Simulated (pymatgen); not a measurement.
# What a change of the lattice constants does to the lines of ZnH₂O₂

ZnH₂O₂, orthorhombic, space group P2₁2₁2₁ (No. 19), a = 4.909 Å, b = 5.146 Å and c = 8.488 Å. Kinematic patterns for Cu Kα₁ radiation (1.5406 Å), computed for this cell and for copies with all axes scaled by −2.0 % and +0.5 %.

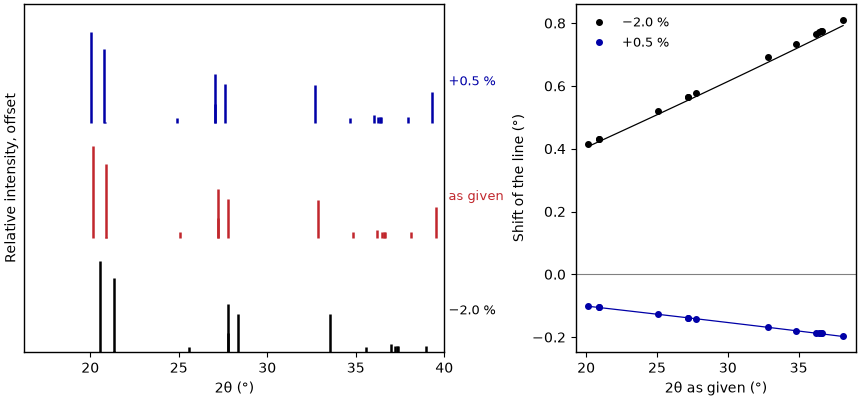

When every axis shrinks by 2.0 %, (011) at 20.16° moves by 0.42° and (201) at 38.14° by 0.81°. Differentiating Bragg's law gives Δ(2θ) = −2 tan θ · Δd/d (the curves on the right), so the same strain shifts lines at high angles most. That's why lattice constants are best taken from them.

What the underlying runs cost (pymatgen, X-ray powder pattern, ZnH2O2): 3 runs, 1.2 s each, on 1 thread of Arm Neoverse V2, shared host.
